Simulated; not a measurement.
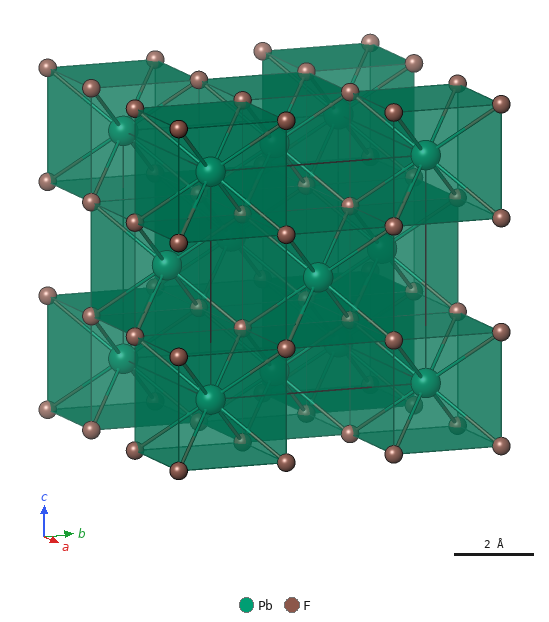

Figure 1. The input geometry (polyhedral view of the cell 4 times as large as that of the calculation, set on its symmetry axes, seen slightly off an axis; polyhedra are completed across the faces of the cell).

# Single-point calculation of PbF2

System: PbF2 (Fm-3m, 3 atoms in the cell).
Method: DFT, PBE, dispersion d3bj, plane waves, PAW, no spin polarisation.

The structure derives from an entry of the Crystallography Open Database.

The input
```yaml
crystal:
  lattice:
    - [0.0, 2.9611842379, 2.9611842379]
    - [2.9611842379, 0.0, 2.9611842379]
    - [2.9611842379, 2.9611842379, 0.0]
  atoms:
    - { symbol: Pb, position: [0.0, 0.0, 0.0] }
    - { symbol: F, position: [0.25, 0.25, 0.25] }
    - { symbol: F, position: [0.75, 0.75, 0.75] }
basis:
  ecutwfc: 420
  xc_grid: 4
kpoints:
  mp_grid: { grid: [8, 8, 8] }
hamiltonian:
  xc: pbe
  dispersion: d3bj
scf:
  occupations: { method: fixed }
output:
  forces: true
  eigenvalues: true
  stress: true
```

Launched with:
```bash
dft run input.yaml --threads 1 --pin off --max-ram 1228MiB --backend cpu --events-out ev --progress --plain --runs-dir out
```

What the program printed
```
Engine: dft, aarch64-unknown-linux-gnu
Pseudopotentials: kind: paw
Pseudopotential: Pb, paw, valence charge 14, recommended cutoff 420 eV (normal), Pb.paw
Pseudopotential: F, paw, valence charge 7, recommended cutoff 420 eV (normal), F.paw
Functional definition: PBE
  parameter kappa = 0.804
  parameter beta = 0.06672455060314922
  exchange = pbe_x(kappa = kappa, mu = beta*pi^2/3)
  correlation = pbe_c(beta = beta)
Crystal: 3 atoms, lattice volume = 51.931 Å³
Basis set: ecut = 420 eV, 965 PW (Γ), exchange–correlation on 120×120×120 points (64 copies of the dense FFT grid, shifted against one another)
Bands: 18, of which v1, the nominal top of the filled ones, is band 14 counted from 1 (13 counted from 0)
Symmetry: 48 space group operations
Space group: Fm-3m (ITA 225), of the structure as read, at distance tolerance 3.7e-5 Å
k-points: 29 of 512
Non-local potential: Pb, projectors of the file, l = 0: 2, l = 1: 2, l = 2: 2, l = 3: 2
Non-local potential: F, projectors of the file, l = 0: 2, l = 1: 2, l = 2: 1
PAW form: soft (Blöchl's): semilocal exchange-correlation on the pseudo side does not see the compensation charge
PAW one-centre angular grid: Pb, 590 points (default); XC on 64 Gauss nodes
PAW one-centre angular grid: F, 110 points (default); XC on 64 Gauss nodes
Initial density: superposition of atomic densities (neutral atoms: chi_scale 0, normalization atom), corrected by the library's trained network
Initial wavefunctions: pseudopotential atomic-orbital guess
Functional: x = pbe(κ = 0.804, μ = 0.2195149727645171), c = pbe(β = 0.06672455060314922)
SCF iter   1: F=—  HF=-13525.156309 eV  |F-HF|=—  |Δ(HF+E_count)|=         —  Δρ=4.84e-4  dr2=5.81e-5  ethr=1.77e-3  ⟨swp⟩=4.9  Hψ=2244  notcnv=0  defer=49
preconditioner: auto → none  [insulator: Δε(μ)=4.416 eV  Ē_g=17.183 eV  n_scr=14 (ndim 8)  ℏωp=27.3 eV  f_vac=0.131  ε∞_Penn≈3.5]
SCF iter   2: F=—  HF=-13525.155149 eV  |F-HF|=—  |Δ(HF+E_count)|=   1.16e-3  Δρ=4.93e-4  dr2=5.47e-5  ethr=2.07e-7  ⟨swp⟩=3.0  Hψ=1428  notcnv=0  defer=49
SCF iter   3: F=—  HF=-13525.155178 eV  |F-HF|=—  |Δ(HF+E_count)|=   2.94e-5  Δρ=2.01e-4  dr2=5.50e-6  ethr=1.95e-7  ⟨swp⟩=2.1  Hψ=723  notcnv=0  defer=51
SCF iter   4: F=—  HF=-13525.155223 eV  |F-HF|=—  |Δ(HF+E_count)|=   4.49e-5  Δρ=9.31e-5  dr2=2.91e-6  ethr=1.97e-8  ⟨swp⟩=2.0  Hψ=947  notcnv=0  defer=52
SCF iter   5: F=—  HF=-13525.155223 eV  |F-HF|=—  |Δ(HF+E_count)|=   4.40e-7  Δρ=3.28e-5  dr2=3.12e-7  ethr=1.04e-8  ⟨swp⟩=2.1  Hψ=923  notcnv=0  defer=54
SCF iter   6: F=-13525.155223 eV  HF=-13525.155223 eV  |F-HF|=1.54e-9  |Δ(HF+E_count)|=   1.12e-7  Δρ=4.97e-6  dr2=5.66e-9  ethr=3.57e-10  ⟨swp⟩=8.9  Hψ=2641  notcnv=0
SCF 1 converged in 6 iterations: F = -13525.155223 eV  dr2 = 5.66e-9
  greatest PAW one-centre occupation: 0.984 electrons in one spin orbital (limit 2), on the Pb atom at site 0 (counted from 0), in its partial waves of l = 2
SCF converged after 6 iterations
Free energy (F): -13525.155223 eV
Harris-Foulkes:  -13525.155223 eV  (|F-HF|=1.54e-9)
Internal energy: -13525.155223 eV  (E = F + TS)
E sigma→0 (E₀):  -13525.155223 eV
Fermi energy:    5.069063 eV
--- Per-component energies (eV) ---
  E_band       = -122.163962
  E_kinetic    = 698.751596
  E_local      = -2251.340282  (includes V_loc(G=0)·N_el)
  E_nonlocal   = 497.004889
  E_hartree    = 865.204862
  E_xc         = -381.893810
  E_vxc        = -338.471337  (∫ρ·V_xc dr)
  E_paw        = -10801.727579  (= ΣΔE_a)
  E_vpaw       = -458.522708  (= ΣTr[D̂ρ^β])
  E_aug_tail   = 0.004093  (compensation charges beyond the density's cutoff)
  E_ewald      = -2150.697327
  E_disp       = -0.461664  (pairwise vdW)
  E_smearing   = -0.000000  (= −TS)
  E_closure    = 0.000000  (closes the sum)
  Σ components = -13525.155223   (vs F -13525.155223, Δ=0.00e0)
--- Forces (eV/Å), atoms counted from 1 ---
  atom   1  Pb    -0.00000000     0.00000000     0.00000000
  atom   2  F      0.00000000     0.00000000     0.00000000
  atom   3  F     -0.00000000    -0.00000000     0.00000000
  max |Σ_I F_I| component: 9.25e-18 eV/Å
--- Stress (GPa, compression-positive) ---
        1.490038       0.000000       0.000000
       -0.000000       1.490038      -0.000000
        0.000000       0.000000       1.490038
  P = ⅓ Tr σ = 1.4900 GPa (14.900 kbar)
--- Band table (eV; the first three rows and the last of 29) ---
  k-point 0: bands = ["-16.0557", "-15.4332", "-9.3789", "-9.3789", "-9.3789", "-9.3200", "-9.3200", "0.4312", "2.5706", "2.5706", "2.5706", "3.0654", "3.0654", "3.0654", "11.8478", "11.8478", "11.8478", "15.7209"]
  k-point 1: bands = ["-16.0256", "-15.4606", "-9.3726", "-9.3726", "-9.3466", "-9.3200", "-9.3200", "0.1621", "2.4422", "2.5388", "2.5388", "3.0409", "3.0409", "3.4818", "11.3139", "11.9758", "11.9758", "16.6274"]
  k-point 2: bands = ["-15.9462", "-15.5316", "-9.3627", "-9.3627", "-9.3143", "-9.3143", "-9.2704", "-0.3359", "2.2577", "2.4646", "2.4646", "2.9816", "2.9816", "4.2081", "10.5855", "12.2897", "12.2897", "17.9468"]
  k-point 28: bands = ["-15.7215", "-15.7215", "-9.3410", "-9.3103", "-9.2901", "-9.2204", "-9.2204", "-1.3265", "1.3171", "2.3629", "2.3629", "3.4258", "3.5507", "5.0691", "11.1334", "11.1334", "12.5617", "15.2366"]
```

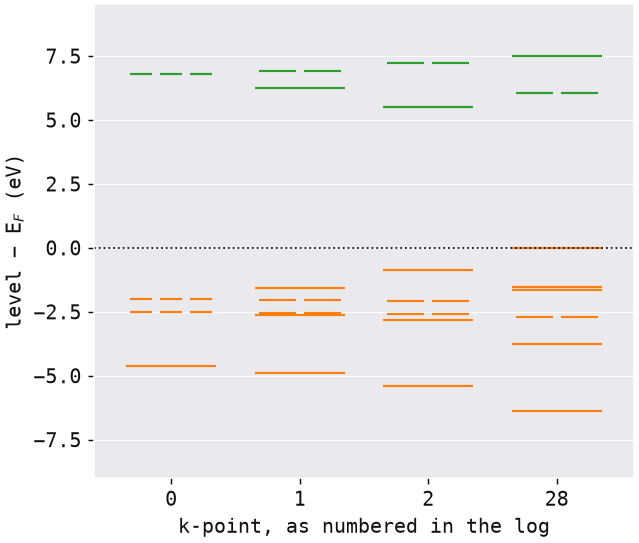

Figure 2. Kohn–Sham levels near the Fermi level (dotted) at the few k-points that the log prints; levels within 0.02 eV of each other stand side by side. Among these points the highest filled and lowest empty levels are 5.52 eV apart; the gap on the full mesh, 4.42 eV, has an edge at a point that isn't printed.

Summary

```csv
quantity,value
outcome,converged
space group (tolerance 0.01 Å),Fm-3m (225)
electrons treated,28
free energy,−13525.1552 eV
Fermi energy,5.069 eV
gap on the k-point mesh,4.42 eV
pressure,1.49 GPa
largest force (length of the vector),under 0.001 eV/Å
hardware,"1 thread of Arm Neoverse N1, 54 GiB of memory available, shared host"
wall time,3.3 s
peak memory,0.43 GiB
```

Notes

Settings chosen away from the usual ones: basis.xc_grid set to 4. Spin–orbit coupling is left out, which matters for Pb.
